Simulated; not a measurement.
Field-gradient calculation, with input and output: FeB$_{26}$As$_{27}$ (charge −1) (part 1 of 3)

FeB$_{26}$As$_{27}$ (defect cell, 54 atoms in the cell, total charge −1), computed with DFT, PBE, plane waves, PAW, spin-polarised.

The structure derives from an entry of the Crystallography Open Database.

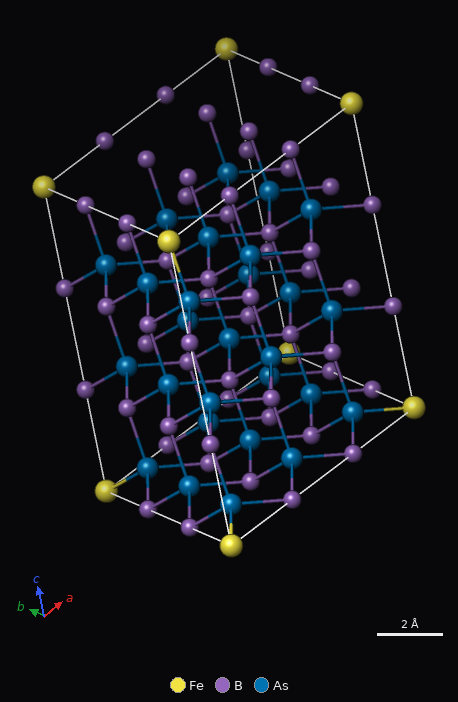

Fig. 1: The structure as given in the input (ball-and-stick view of the cell of the calculation, seen slightly off an axis). An atom can appear more than once, as a periodic image. Near neighbours in the periodic cell (some may lie outside the picture): Fe has 4 As at 2.07 Å; B has 4 As at 2.07 Å; As has 3 B at 2.07 Å and 1 Fe at 2.07 Å; As has 4 B at 2.07 Å.

**Input**
```yaml
crystal:
  lattice:
    - [0.0, 7.1655, 7.1655]
    - [7.1655, 0.0, 7.1655]
    - [7.1655, 7.1655, 0.0]
  atoms:
    - { symbol: Fe, position: [0.0, 0.0, 0.0], spin: 5.0 }
    - { symbol: B, position: [0.0, 0.0, 0.3333333333] }
    - { symbol: B, position: [0.0, 0.0, 0.6666666667] }
    - { symbol: B, position: [0.0, 0.3333333333, 0.0] }
    - { symbol: B, position: [0.0, 0.3333333333, 0.3333333333] }
    - { symbol: B, position: [0.0, 0.3333333333, 0.6666666667] }
    - { symbol: B, position: [0.0, 0.6666666667, 0.0] }
    - { symbol: B, position: [0.0, 0.6666666667, 0.3333333333] }
    - { symbol: B, position: [0.0, 0.6666666667, 0.6666666667] }
    - { symbol: B, position: [0.3333333333, 0.0, 0.0] }
    - { symbol: B, position: [0.3333333333, 0.0, 0.3333333333] }
    - { symbol: B, position: [0.3333333333, 0.0, 0.6666666667] }
    - { symbol: B, position: [0.3333333333, 0.3333333333, 0.0] }
    - { symbol: B, position: [0.3333333333, 0.3333333333, 0.3333333333] }
    - { symbol: B, position: [0.3333333333, 0.3333333333, 0.6666666667] }
    - { symbol: B, position: [0.3333333333, 0.6666666667, 0.0] }
    - { symbol: B, position: [0.3333333333, 0.6666666667, 0.3333333333] }
    - { symbol: B, position: [0.3333333333, 0.6666666667, 0.6666666667] }
    - { symbol: B, position: [0.6666666667, 0.0, 0.0] }
    - { symbol: B, position: [0.6666666667, 0.0, 0.3333333333] }
    - { symbol: B, position: [0.6666666667, 0.0, 0.6666666667] }
    - { symbol: B, position: [0.6666666667, 0.3333333333, 0.0] }
    - { symbol: B, position: [0.6666666667, 0.3333333333, 0.3333333333] }
    - { symbol: B, position: [0.6666666667, 0.3333333333, 0.6666666667] }
    - { symbol: B, position: [0.6666666667, 0.6666666667, 0.0] }
    - { symbol: B, position: [0.6666666667, 0.6666666667, 0.3333333333] }
    - { symbol: B, position: [0.6666666667, 0.6666666667, 0.6666666667] }
    - { symbol: As, position: [0.0833333333, 0.0833333333, 0.0833333333] }
    - { symbol: As, position: [0.0833333333, 0.0833333333, 0.4166666667] }
    - { symbol: As, position: [0.0833333333, 0.0833333333, 0.75] }
    - { symbol: As, position: [0.0833333333, 0.4166666667, 0.0833333333] }
    - { symbol: As, position: [0.0833333333, 0.4166666667, 0.4166666667] }
    - { symbol: As, position: [0.0833333333, 0.4166666667, 0.75] }
    - { symbol: As, position: [0.0833333333, 0.75, 0.0833333333] }
    - { symbol: As, position: [0.0833333333, 0.75, 0.4166666667] }
    - { symbol: As, position: [0.0833333333, 0.75, 0.75] }
    - { symbol: As, position: [0.4166666667, 0.0833333333, 0.0833333333] }
    - { symbol: As, position: [0.4166666667, 0.0833333333, 0.4166666667] }
    - { symbol: As, position: [0.4166666667, 0.0833333333, 0.75] }
    - { symbol: As, position: [0.4166666667, 0.4166666667, 0.0833333333] }
    - { symbol: As, position: [0.4166666667, 0.4166666667, 0.4166666667] }
    - { symbol: As, position: [0.4166666667, 0.4166666667, 0.75] }
    - { symbol: As, position: [0.4166666667, 0.75, 0.0833333333] }
    - { symbol: As, position: [0.4166666667, 0.75, 0.4166666667] }
    - { symbol: As, position: [0.4166666667, 0.75, 0.75] }
    - { symbol: As, position: [0.75, 0.0833333333, 0.0833333333] }
    - { symbol: As, position: [0.75, 0.0833333333, 0.4166666667] }
    - { symbol: As, position: [0.75, 0.0833333333, 0.75] }
    - { symbol: As, position: [0.75, 0.4166666667, 0.0833333333] }
    - { symbol: As, position: [0.75, 0.4166666667, 0.4166666667] }
    - { symbol: As, position: [0.75, 0.4166666667, 0.75] }
    - { symbol: As, position: [0.75, 0.75, 0.0833333333] }
    - { symbol: As, position: [0.75, 0.75, 0.4166666667] }
    - { symbol: As, position: [0.75, 0.75, 0.75] }
magnetization:
  spin_polarized: true
kpoints:
  mp_grid: { grid: [2, 2, 2] }
scf:
  occupations: { method: fermi_dirac, width: 0.01 }
hamiltonian:
  xc: pbe
  pseudopotentials: { kind: paw }
output:
  forces: true
  stress: true
  populations: true
  efg:
    quadrupole_moments_barn: { Fe: 0.16, B: 0.04059, As: 0.311 }
    contact_densities: true
total_charge: -1
```

Run as:
```bash
dft run input.yaml --threads 4 --pin off --max-ram 10240MiB --backend cpu --events-out ev --progress --plain --runs-dir out
```

**The program's output**
```
Warning: where an SCF of this run starts from atoms to list the orders of its open shells, Fe (site 0, from 0) starts with 4.00 μB on its 3d shell, in the place of the 5.00 μB that the deck gives it: its open shells can hold no more by Hund's first rule. To start from spheres of the given moment, type scf.initial_density.shell_occupations: []
Engine: dft, aarch64-unknown-linux-gnu
Pseudopotentials: kind: paw
Pseudopotential: Fe, paw, valence charge 16, recommended cutoff 420 eV (normal), Fe.paw
Pseudopotential: B, paw, valence charge 3, recommended cutoff 420 eV (normal), B.paw
Pseudopotential: As, paw, valence charge 15, recommended cutoff 420 eV (normal), As.paw
Functional definition: PBE
  parameter kappa = 0.804
  parameter beta = 0.06672455060314922
  exchange = pbe_x(kappa = kappa, mu = beta*pi^2/3)
  correlation = pbe_c(beta = beta)
Crystal: 54 atoms, lattice volume = 735.816 Å³
Basis set: ecut = 420 eV, 14331 PW (Γ), exchange–correlation on 144×144×144 points (8 copies of the dense FFT grid, shifted against one another)
Bands: 307, of which v1, the nominal top of the filled ones, is band 250 counted from 1 (249 counted from 0)
Symmetry: 24 space group operations
Space group: F-43m (ITA 216), of the structure as read, at distance tolerance 9.0e-5 Å
Magnetic group: BNS 216.74 (UNI 1576), of the structure as read, at distance tolerance 9.0e-5 Å
k-points: 3 of 8
Non-local potential: Fe, projectors of the file, l = 0: 3, l = 1: 2, l = 2: 3, l = 3: 1
Non-local potential: B, projectors of the file, l = 0: 2, l = 1: 2, l = 2: 1
Non-local potential: As, projectors of the file, l = 0: 2, l = 1: 2, l = 2: 3, l = 3: 1
PAW form: soft (Blöchl's): semilocal exchange-correlation on the pseudo side does not see the compensation charge
PAW one-centre angular grid: Fe, 590 points (default); XC on 64 Gauss nodes
PAW one-centre angular grid: B, 110 points (default); XC on 64 Gauss nodes
PAW one-centre angular grid: As, 590 points (default); XC on 64 Gauss nodes
Initial density: superposition of atomic densities (chi_scale 0.1, normalization cell)
Starting moments: Σ|m| = 5 μB on 1 of 54 sites
Initial wavefunctions: pseudopotential atomic-orbital guess
Functional: x = pbe(κ = 0.804, μ = 0.2195149727645171), c = pbe(β = 0.06672455060314922)
SCF iter   1: F=—  HF=-139650.022348 eV  |F-HF|=—  |Δ(HF+E_count)|=         —  Δρ=5.03e-2 (↑5.03e-2 ↓4.74e-2)  dr2=5.48e1  dr2_m=6.02e0  M=2.003 μB ∫|m|=2.169 μB  β_m=0.30  ethr=3.10e-3  ⟨swp⟩=5.5  Hψ=6074  notcnv=0  defer=52
Mixer restart at iter 1: flushing history
preconditioner: auto → Resta (q_TF=auto, 2.558 Å⁻¹)  ε∞=4.8  [insulator: Δε(μ)=0.059 eV  Ē_g=10.447 eV  σ=0.010 eV  W_gap=0.62  n_scr=180 (ndim 8)  ℏωp=20.4 eV  f_vac=0.000  D(μ)=23.65/eV (n_scr^D=168)  ε∞_Penn≈4.8]
spin=Collinear: Resta preconditioning applied to the charge; magnetization (m = ρ↑ − ρ↓) channel mixes plain (no charge-response kernel on spin).
SCF iter   2: F=—  HF=-139639.830099 eV  |F-HF|=—  |Δ(HF+E_count)|=    1.02e1  Δρ=3.53e-2 (↑3.16e-2 ↓3.53e-2)  dr2=2.29e1  dr2_m=3.27e0  M=2.000 μB ∫|m|=2.125 μB  β_m=0.57  ethr=3.10e-3  ⟨swp⟩=2.0  Hψ=2615  notcnv=0  defer=298
SCF iter   3: F=—  HF=-139636.987895 eV  |F-HF|=—  |Δ(HF+E_count)|=    2.84e0  Δρ=3.21e-2 (↑3.21e-2 ↓1.17e-2)  dr2=3.42e0  dr2_m=2.76e0  M=0.250 μB ∫|m|=0.816 μB  β_m=0.59  ethr=3.10e-3  ⟨swp⟩=3.2  Hψ=3441  notcnv=0  defer=298
SCF iter   4: F=—  HF=-139635.949838 eV  |F-HF|=—  |Δ(HF+E_count)|=    1.04e0  Δρ=1.75e-2 (↑4.25e-3 ↓1.75e-2)  dr2=1.88e0  dr2_m=7.16e-1  M=0.250 μB ∫|m|=0.574 μB  β_m=0.72  ethr=6.83e-4  ⟨swp⟩=3.5  Hψ=3710  notcnv=0  defer=300
SCF iter   5: F=—  HF=-139635.917381 eV  |F-HF|=—  |Δ(HF+E_count)|=   3.25e-2  Δρ=1.11e-2 (↑6.74e-3 ↓1.11e-2)  dr2=2.12e0  dr2_m=3.77e-2  M=-0.248 μB ∫|m|=0.254 μB  β_m=0.61  ethr=3.77e-4  ⟨swp⟩=3.7  Hψ=3652  notcnv=0  defer=304
SCF iter   6: F=—  HF=-139635.932616 eV  |F-HF|=—  |Δ(HF+E_count)|=   1.52e-2  Δρ=5.46e-3 (↑5.46e-3 ↓3.83e-3)  dr2=5.83e-1  dr2_m=5.30e-3  M=-0.247 μB ∫|m|=0.255 μB  β_m=0.71  ethr=3.77e-4  ⟨swp⟩=3.0  Hψ=3711  notcnv=0  defer=286
SCF iter   7: F=—  HF=-139635.962982 eV  |F-HF|=—  |Δ(HF+E_count)|=   3.04e-2  Δρ=1.94e-3 (↑1.94e-3 ↓2.27e-4)  dr2=2.75e-2  dr2_m=6.42e-3  M=-0.249 μB ∫|m|=0.256 μB  β_m=0.71  ethr=1.17e-4  ⟨swp⟩=3.0  Hψ=3410  notcnv=0  defer=286
SCF iter   8: F=—  HF=-139635.962710 eV  |F-HF|=—  |Δ(HF+E_count)|=   2.71e-4  Δρ=2.85e-4 (↑1.73e-4 ↓2.85e-4)  dr2=1.17e-3  dr2_m=2.90e-5  M=-0.250 μB ∫|m|=0.267 μB  β_m=0.85  ethr=5.49e-6  ⟨swp⟩=2.8  Hψ=3691  notcnv=0  defer=286
SCF iter   9: F=—  HF=-139635.963017 eV  |F-HF|=—  |Δ(HF+E_count)|=   3.06e-4  Δρ=2.26e-4 (↑1.14e-4 ↓2.26e-4)  dr2=1.00e-4  dr2_m=1.89e-4  M=-0.250 μB ∫|m|=0.264 μB  β_m=0.78  ethr=2.34e-7  ⟨swp⟩=2.0  Hψ=3376  notcnv=0  defer=286
SCF iter  10: F=—  HF=-139635.963017 eV  |F-HF|=—  |Δ(HF+E_count)|=   3.64e-7  Δρ=8.40e-5 (↑8.40e-5 ↓7.03e-5)  dr2=3.14e-6  dr2_m=3.98e-5  M=-0.250 μB ∫|m|=0.265 μB  β_m=0.87  ethr=2.01e-8  ⟨swp⟩=2.0  Hψ=3346  notcnv=0  defer=286
SCF iter  11: F=—  HF=-139635.963022 eV  |F-HF|=—  |Δ(HF+E_count)|=   4.90e-6  Δρ=2.16e-5 (↑1.37e-5 ↓2.16e-5)  dr2=8.17e-6  dr2_m=1.62e-7  M=-0.250 μB ∫|m|=0.266 μB  β_m=0.94  ethr=6.28e-10  ⟨swp⟩=2.7  Hψ=3442  notcnv=0  defer=286
SCF iter  12: F=—  HF=-139635.963023 eV  |F-HF|=—  |Δ(HF+E_count)|=   4.61e-7  Δρ=1.46e-5 (↑6.19e-6 ↓1.46e-5)  dr2=6.80e-7  dr2_m=7.16e-7  M=-0.250 μB ∫|m|=0.266 μB  β_m=0.90  ethr=6.28e-10  ⟨swp⟩=2.5  Hψ=3369  notcnv=0  defer=286
SCF iter  13: F=—  HF=-139635.963023 eV  |F-HF|=—  |Δ(HF+E_count)|=   9.79e-8  Δρ=4.49e-6 (↑7.72e-7 ↓4.49e-6)  dr2=1.90e-7  dr2_m=2.63e-8  M=-0.250 μB ∫|m|=0.266 μB  β_m=0.78  ethr=1.36e-10  ⟨swp⟩=2.0  Hψ=2625  notcnv=0  defer=286
SCF iter  14: F=—  HF=-139635.963023 eV  |F-HF|=—  |Δ(HF+E_count)|=  9.90e-10  Δρ=5.82e-7 (↑1.69e-7 ↓5.82e-7)  dr2=4.11e-9  dr2_m=3.44e-10  M=-0.250 μB ∫|m|=0.266 μB  β_m=0.75  ethr=3.80e-11  ⟨swp⟩=2.0  Hψ=3344  notcnv=0  defer=286
SCF iter  15: F=-139635.963023 eV  HF=-139635.963023 eV  |F-HF|=1.66e-9  |Δ(HF+E_count)|=  4.37e-10  Δρ=2.48e-7 (↑2.48e-7 ↓1.91e-7)  dr2=1.80e-9  dr2_m=6.38e-12  M=-0.250 μB ∫|m|=0.266 μB  ethr=1.00e-12  ⟨swp⟩=9.0  Hψ=8644  notcnv=0
SCF 1 converged in 15 iterations: F = -139635.963023 eV  dr2 = 1.80e-9
  greatest PAW one-centre occupation: 1.002 electrons in one spin orbital (limit 2), on the Fe atom at site 0 (counted from 0), in its partial waves of l = 1
```

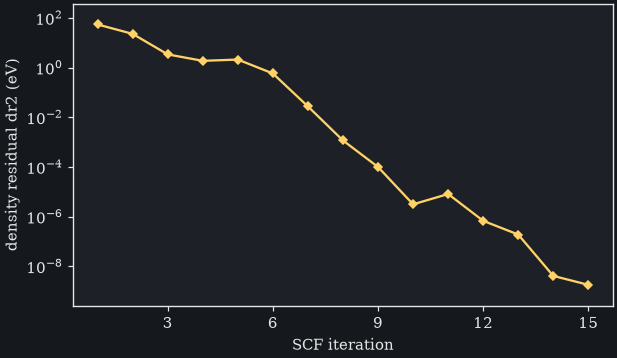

Fig. 2: Convergence of the self-consistent field: density residual dr2 against the SCF iteration. The residual comes down, with one marked jump up, by a factor of about 2.5, at step 11.

```
SCF converged after 15 iterations
Magnetization: -0.2499 μB (249.8751 up, 250.1249 down)
Absolute magnetization: 0.2664 μB (∫|ρ↑−ρ↓|, with the PAW one-centre terms)
Spin contamination: 0.0020 ħ² per cell (⟨S²⟩ above its minimum at these occupations)
Per-site moments (μB) at R_I (Å): [(-0.1388622688674035, 0.8532569416520658), (-0.0018961751527521232, 0.853256941652066), (-0.0018961751527521828, 0.8532569416520654), (-0.0018961751527520384, 0.8532569416520662), (9.1756357100834e-5, 0.8532569418227176), (-0.001896175152752007, 0.8532569416520662), (-0.0018961751527522197, 0.8532569416520657), (-0.0018961751527521934, 0.8532569416520662), (-0.0001853290024455371, 0.8532569416520658), (-0.0018961751527520952, 0.8532569416520662), (9.175635710072081e-5, 0.8532569418227176), (-0.0018961751527522169, 0.8532569416520662), (9.17563571007751e-5, 0.8532569418227176), (9.175635710077754e-5, 0.8532569418227176), (-0.00016682988010635887, 0.8532569417373914), (-0.0018961751527522266, 0.853256941652066), (-0.00016682988010658525, 0.8532569417373914), (-0.00016682988010660477, 0.8532569417373911), (-0.0018961751527521047, 0.8532569416520657), (-0.001896175152752245, 0.8532569416520662), (-0.00018532900244545562, 0.8532569416520658), (-0.0018961751527520106, 0.853256941652066), (-0.00016682988010636762, 0.8532569417373914), (-0.0001668298801063958, 0.8532569417373911), (-0.00018532900244551273, 0.8532569416520658), (-0.00016682988010650461, 0.8532569417373911), (-0.000185329002445504, 0.8532569416520654), (-0.0007717218154542616, 0.8532569416520658), (-0.0006244918074670468, 0.8532569417373919), (-0.0007717218154542753, 0.8532569416520654), (-0.0006244918074668959, 0.8532569417373919), (-0.0006244918074668546, 0.8532569417373919), (3.3428274594878485e-5, 0.853256941652066), (-0.0007717218154543656, 0.8532569416520657), (3.342827459458244e-5, 0.853256941652066), (3.342827459461291e-5, 0.8532569416520658), (-0.0006244918074669505, 0.8532569417373919), (-0.0006244918074669762, 0.8532569417373919), (3.3428274594877014e-5, 0.853256941652066), (-0.0006244918074669606, 0.8532569417373916), (-4.1996336270282665e-5, 0.8532569418227176), (-4.199633627021034e-5, 0.8532569418227169), (3.3428274594644006e-5, 0.853256941652066), (-4.199633627040867e-5, 0.853256941822717), (3.342827459452919e-5, 0.8532569416520662), (-0.0007717218154541881, 0.8532569416520657), (3.3428274594727096e-5, 0.853256941652066), (3.342827459473051e-5, 0.8532569416520658), (3.342827459480757e-5, 0.853256941652066), (-4.199633627023947e-5, 0.853256941822717), (3.342827459472621e-5, 0.8532569416520662), (3.342827459468232e-5, 0.8532569416520658), (3.342827459453575e-5, 0.8532569416520662), (-8.190720295488445e-7, 0.8532569416520654)]
Free energy (F): -139635.963023 eV
Harris-Foulkes:  -139635.963023 eV  (|F-HF|=1.66e-9)
Internal energy: -139635.958244 eV  (E = F + TS)
E sigma→0 (E₀):  -139635.960633 eV
Entropy (-TS):   -0.004779 eV (-0.088 meV/atom)
Fermi energy:    12.383732 eV
--- Per-component energies (eV) ---
  E_band       = -5903.279899
  E_kinetic    = 4446.549253
  E_local      = -49527.443655  (includes V_loc(G=0)·N_el)
  E_nonlocal   = -17553.720254
  E_hartree    = 27106.123631
  E_xc         = -3111.114962
  E_vxc        = -3312.398289  (∫ρ·V_xc dr)
  E_paw        = -53000.773742  (= ΣΔE_a)
  E_vpaw       = 5831.481599  (= ΣTr[D̂ρ^β])
  E_aug_tail   = 0.001044  (compensation charges beyond the density's cutoff)
  E_ewald      = -47995.579559
  E_smearing   = -0.004779  (= −TS)
  E_closure    = 0.000000  (closes the sum)
  E_deformation_potential = -17.632446  (in the stress; not in F)
  Σ components = -139635.963023   (vs F -139635.963023, Δ=0.00e0)
```

Timing: the run behind this (54 atoms in its input) took 73 s on 4 threads of Arm Neoverse V2, with a peak memory of 4.1 GiB. The host was shared with other jobs. The program was a development build.
